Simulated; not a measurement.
# TiO₂: single-point calculation

The run: single-point calculation of TiO₂ (P-3m1, 6 atoms in the cell). Method and program: DFT, PBE, dispersion d3bjatm, plane waves, PAW, no spin polarisation.

The structure derives from a Materials Project entry. Figures and captions count atoms from 1; the log counts them from 0 in places.

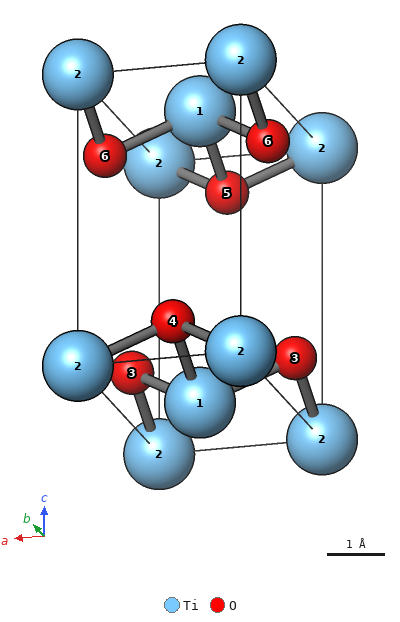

**Figure 1.** The structure as given in the input (ball-and-stick view of the cell of the calculation, seen at an oblique angle; atoms are numbered from 1 in the order of the input).

Input:
```yaml
crystal:
  lattice:
    - [2.9895895766, 0.0, 0.0]
    - [0.0, 5.1781210405, 0.0]
    - [0.0, 0.0, 5.4120841344]
  atoms:
    - { symbol: Ti, position: [0.5, 0.5, 0.0] }
    - { symbol: Ti, position: [0.0, 0.0, 0.0] }
    - { symbol: O, position: [1.0, 0.3333333333, 0.1782568158] }
    - { symbol: O, position: [0.5, 0.8333333333, 0.1782568158] }
    - { symbol: O, position: [0.5, 0.1666666667, 0.8217431842] }
    - { symbol: O, position: [1.0, 0.6666666667, 0.8217431842] }
basis:
  ecutwfc: 420
kpoints:
  mp_grid: { grid: [12, 6, 6] }
hamiltonian:
  xc: pbe
  dispersion: d3bjatm
scf:
  occupations: { method: gaussian, width: 0.1 }
output:
  forces: true
  eigenvalues: true
  stress: true
```

Run on 1 thread of Intel Xeon (Sapphire Rapids), 192 GiB of memory available, shared host.

Run as:
```bash
dft run input.yaml --threads 1 --pin off --max-ram 2560MiB --backend cpu --events-out ev --progress --plain --runs-dir out
```

Output:
```
Engine: dft, x86_64-unknown-linux-gnu
Pseudopotentials: kind: paw
Pseudopotential: Ti, paw, valence charge 12, recommended cutoff 420 eV (normal), Ti.paw
Pseudopotential: O, paw, valence charge 6, recommended cutoff 420 eV (normal), O.paw
Functional definition: PBE
  parameter kappa = 0.804
  parameter beta = 0.06672455060314922
  exchange = pbe_x(kappa = kappa, mu = beta*pi^2/3)
  correlation = pbe_c(beta = beta)
Crystal: 6 atoms, lattice volume = 83.782 Å³
Basis set: ecut = 420 eV, 1607 PW (Γ), exchange–correlation on 40×72×80 points (8 copies of the dense FFT grid, shifted against one another)
Bands: 30, of which v1, the nominal top of the filled ones, is band 24 counted from 1 (23 counted from 0)
Symmetry: 8 space group operations
Space group: P-3m1 (ITA 164), of the structure as read, at distance tolerance 4.4e-5 Å
k-points: 140 of 432
Non-local potential: Ti, projectors of the file, l = 0: 3, l = 1: 2, l = 2: 3, l = 3: 1
Non-local potential: O, projectors of the file, l = 0: 2, l = 1: 2, l = 2: 1
PAW form: soft (Blöchl's): semilocal exchange-correlation on the pseudo side does not see the compensation charge
PAW one-centre angular grid: Ti, 590 points (default); XC on 64 Gauss nodes
PAW one-centre angular grid: O, 110 points (default); XC on 64 Gauss nodes
Initial density: superposition of atomic densities (neutral atoms: chi_scale 0, normalization atom), corrected by the library's trained network
Initial wavefunctions: pseudopotential atomic-orbital guess
Functional: x = pbe(κ = 0.804, μ = 0.2195149727645171), c = pbe(β = 0.06672455060314922)
SCF iter   1: F=—  HF=-7277.638940 eV  |F-HF|=—  |Δ(HF+E_count)|=         —  Δρ=3.93e-3  dr2=3.83e-3  ethr=1.77e-3  ⟨swp⟩=5.5  Hψ=17315  notcnv=0
preconditioner: auto → Resta (q_TF=auto, 2.486 Å⁻¹)  ε∞=7.1  [insulator: Δε(μ)=2.662 eV  Ē_g=9.292 eV  σ=0.100 eV  W_gap=1.00  n_scr=22 (ndim 8)  ℏωp=22.9 eV  f_vac=0.262  D(μ)=0.00/eV (n_scr^D=0)  ε∞_Penn≈7.1]
SCF iter   2: F=—  HF=-7277.640357 eV  |F-HF|=—  |Δ(HF+E_count)|=   1.42e-3  Δρ=2.04e-3  dr2=1.26e-3  ethr=7.98e-6  ⟨swp⟩=2.2  Hψ=7738  notcnv=0  defer=5
SCF iter   3: F=—  HF=-7277.640809 eV  |F-HF|=—  |Δ(HF+E_count)|=   4.52e-4  Δρ=1.05e-3  dr2=1.04e-3  ethr=2.63e-6  ⟨swp⟩=2.0  Hψ=6239  notcnv=0  defer=5
SCF iter   4: F=—  HF=-7277.640664 eV  |F-HF|=—  |Δ(HF+E_count)|=   1.45e-4  Δρ=2.34e-4  dr2=9.43e-5  ethr=2.17e-6  ⟨swp⟩=2.0  Hψ=5308  notcnv=0  defer=5
SCF iter   5: F=—  HF=-7277.640597 eV  |F-HF|=—  |Δ(HF+E_count)|=   6.70e-5  Δρ=1.07e-4  dr2=2.68e-5  ethr=1.97e-7  ⟨swp⟩=2.1  Hψ=5863  notcnv=0  defer=5
SCF iter   6: F=—  HF=-7277.640596 eV  |F-HF|=—  |Δ(HF+E_count)|=   4.26e-7  Δρ=4.88e-5  dr2=1.40e-6  ethr=5.58e-8  ⟨swp⟩=2.0  Hψ=5663  notcnv=0  defer=5
SCF iter   7: F=-7277.640597 eV  HF=-7277.640597 eV  |F-HF|=8.40e-8  |Δ(HF+E_count)|=   5.59e-7  Δρ=1.05e-5  dr2=6.49e-8  ethr=2.08e-10  ⟨swp⟩=7.4  Hψ=21146  notcnv=0
SCF 1 converged in 7 iterations: F = -7277.640597 eV  dr2 = 6.49e-8
  greatest PAW one-centre occupation: 0.999 electrons in one spin orbital (limit 2), on the Ti atom at site 1 (counted from 0), in its partial waves of l = 0
```

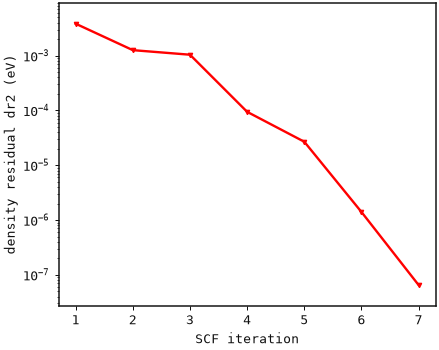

**Figure 2.** Convergence of the self-consistent field: density residual dr2 against the SCF iteration. The residual falls at every step.

```
SCF converged after 7 iterations
Free energy (F): -7277.640597 eV
Harris-Foulkes:  -7277.640597 eV  (|F-HF|=8.40e-8)
Internal energy: -7277.640597 eV  (E = F + TS)
E sigma→0 (E₀):  -7277.640597 eV
Fermi energy:    5.582362 eV
--- Per-component energies (eV) ---
  E_band       = -596.591113
  E_kinetic    = 1244.256896
  E_local      = -5320.986570  (includes V_loc(G=0)·N_el)
  E_nonlocal   = 196.667620
  E_hartree    = 2190.948621
  E_xc         = -492.198007
  E_vxc        = -623.221183  (∫ρ·V_xc dr)
  E_paw        = -2721.410304  (= ΣΔE_a)
  E_vpaw       = -475.221985  (= ΣTr[D̂ρ^β])
  E_aug_tail   = 0.010327  (compensation charges beyond the density's cutoff)
  E_ewald      = -2373.932612
  E_disp       = -0.996570  (pairwise vdW)
  E_smearing   = -0.000000  (= −TS)
  E_closure    = -0.000000  (closes the sum)
  Σ components = -7277.640597   (vs F -7277.640597, Δ=0.00e0)
--- Forces (eV/Å), atoms counted from 1 ---
  atom   1  Ti     0.00000000    -0.00000000    -0.00000000
  atom   2  Ti     0.00000000     0.00000000    -0.00000000
  atom   3  O     -0.00000000    -0.00000865     0.00015494
  atom   4  O     -0.00000000    -0.00000865     0.00015494
  atom   5  O      0.00000000     0.00000865    -0.00015494
  atom   6  O      0.00000000     0.00000865    -0.00015494
  max |Σ_I F_I| component: 1.39e-17 eV/Å
--- Stress (GPa, compression-positive) ---
       -1.907116       0.000000      -0.000000
        0.000000      -1.907343       0.000004
       -0.000000       0.000004      -1.642348
  P = ⅓ Tr σ = -1.8189 GPa (-18.189 kbar)
--- Band table (eV; the first three rows and the last of 140) ---
  k-point 0: bands = ["-52.1081", "-52.0368", "-28.6810", "-28.3780", "-28.2463", "-28.2125", "-28.1004", "-28.1004", "-13.2246", "-12.3196", "-11.5814", "-11.4252", "-0.2436", "0.4224", "0.5779", "0.5779", "1.4280", "1.7038", "2.4834", "2.9827", "3.4600", "3.8100", "4.0195", "4.0195", "6.9083", "6.9083", "7.1611", "7.9404", "8.0116", "8.5930"]
  k-point 1: bands = ["-52.1081", "-52.0368", "-28.6810", "-28.3780", "-28.2464", "-28.2125", "-28.1004", "-28.1004", "-13.2195", "-12.3211", "-11.5795", "-11.4332", "-0.2543", "0.4856", "0.5784", "0.5784", "1.4248", "1.6764", "2.4986", "2.9870", "3.5066", "3.6878", "4.0177", "4.0177", "6.9077", "6.9077", "7.1575", "7.9402", "8.0106", "8.6048"]
  k-point 2: bands = ["-52.1081", "-52.0368", "-28.6810", "-28.3781", "-28.2464", "-28.2125", "-28.1004", "-28.1004", "-13.2090", "-12.3240", "-11.5757", "-11.4495", "-0.2746", "0.5796", "0.5796", "0.6238", "1.4188", "1.6267", "2.5284", "2.9962", "3.4363", "3.5984", "4.0142", "4.0142", "6.9066", "6.9066", "7.1501", "7.9400", "8.0091", "8.6242"]
  k-point 139: bands = ["-52.0368", "-52.0368", "-28.6810", "-28.6810", "-28.2464", "-28.2464", "-28.2125", "-28.2125", "-12.3254", "-12.3254", "-11.5738", "-11.5738", "-0.2848", "-0.2848", "1.4160", "1.4160", "1.6037", "1.6037", "2.5426", "2.5426", "3.0008", "3.0008", "3.6437", "3.6437", "7.1460", "7.1460", "7.9398", "7.9398", "8.0083", "8.0083"]
```

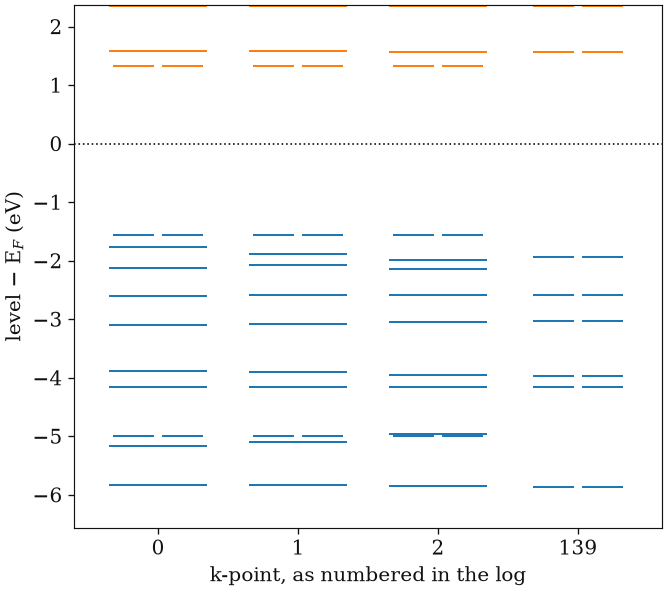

**Figure 3.** Kohn–Sham levels near the Fermi level (dotted) at the few k-points that the log prints; levels within 0.02 eV of each other stand side by side. Among these points the highest filled and lowest empty levels are 2.89 eV apart; the gap on the full mesh, 2.64 eV, has an edge at a point that isn't printed.

Results in brief:

| quantity | value |
| --- | --- |
| outcome | converged |
| space group (tolerance 0.01 Å) | P-3m1 (164) |
| electrons treated | 48 |
| free energy | −7277.6406 eV |
| Fermi energy | 5.582 eV |
| gap on the k-point mesh | 2.64 eV |
| pressure | −1.82 GPa |
| largest force (length of the vector) | under 0.001 eV/Å |
| wall time | 13 s |
| peak memory | 0.57 GiB |

Remarks:

Settings chosen away from the usual ones: hamiltonian.dispersion set to d3bjatm.
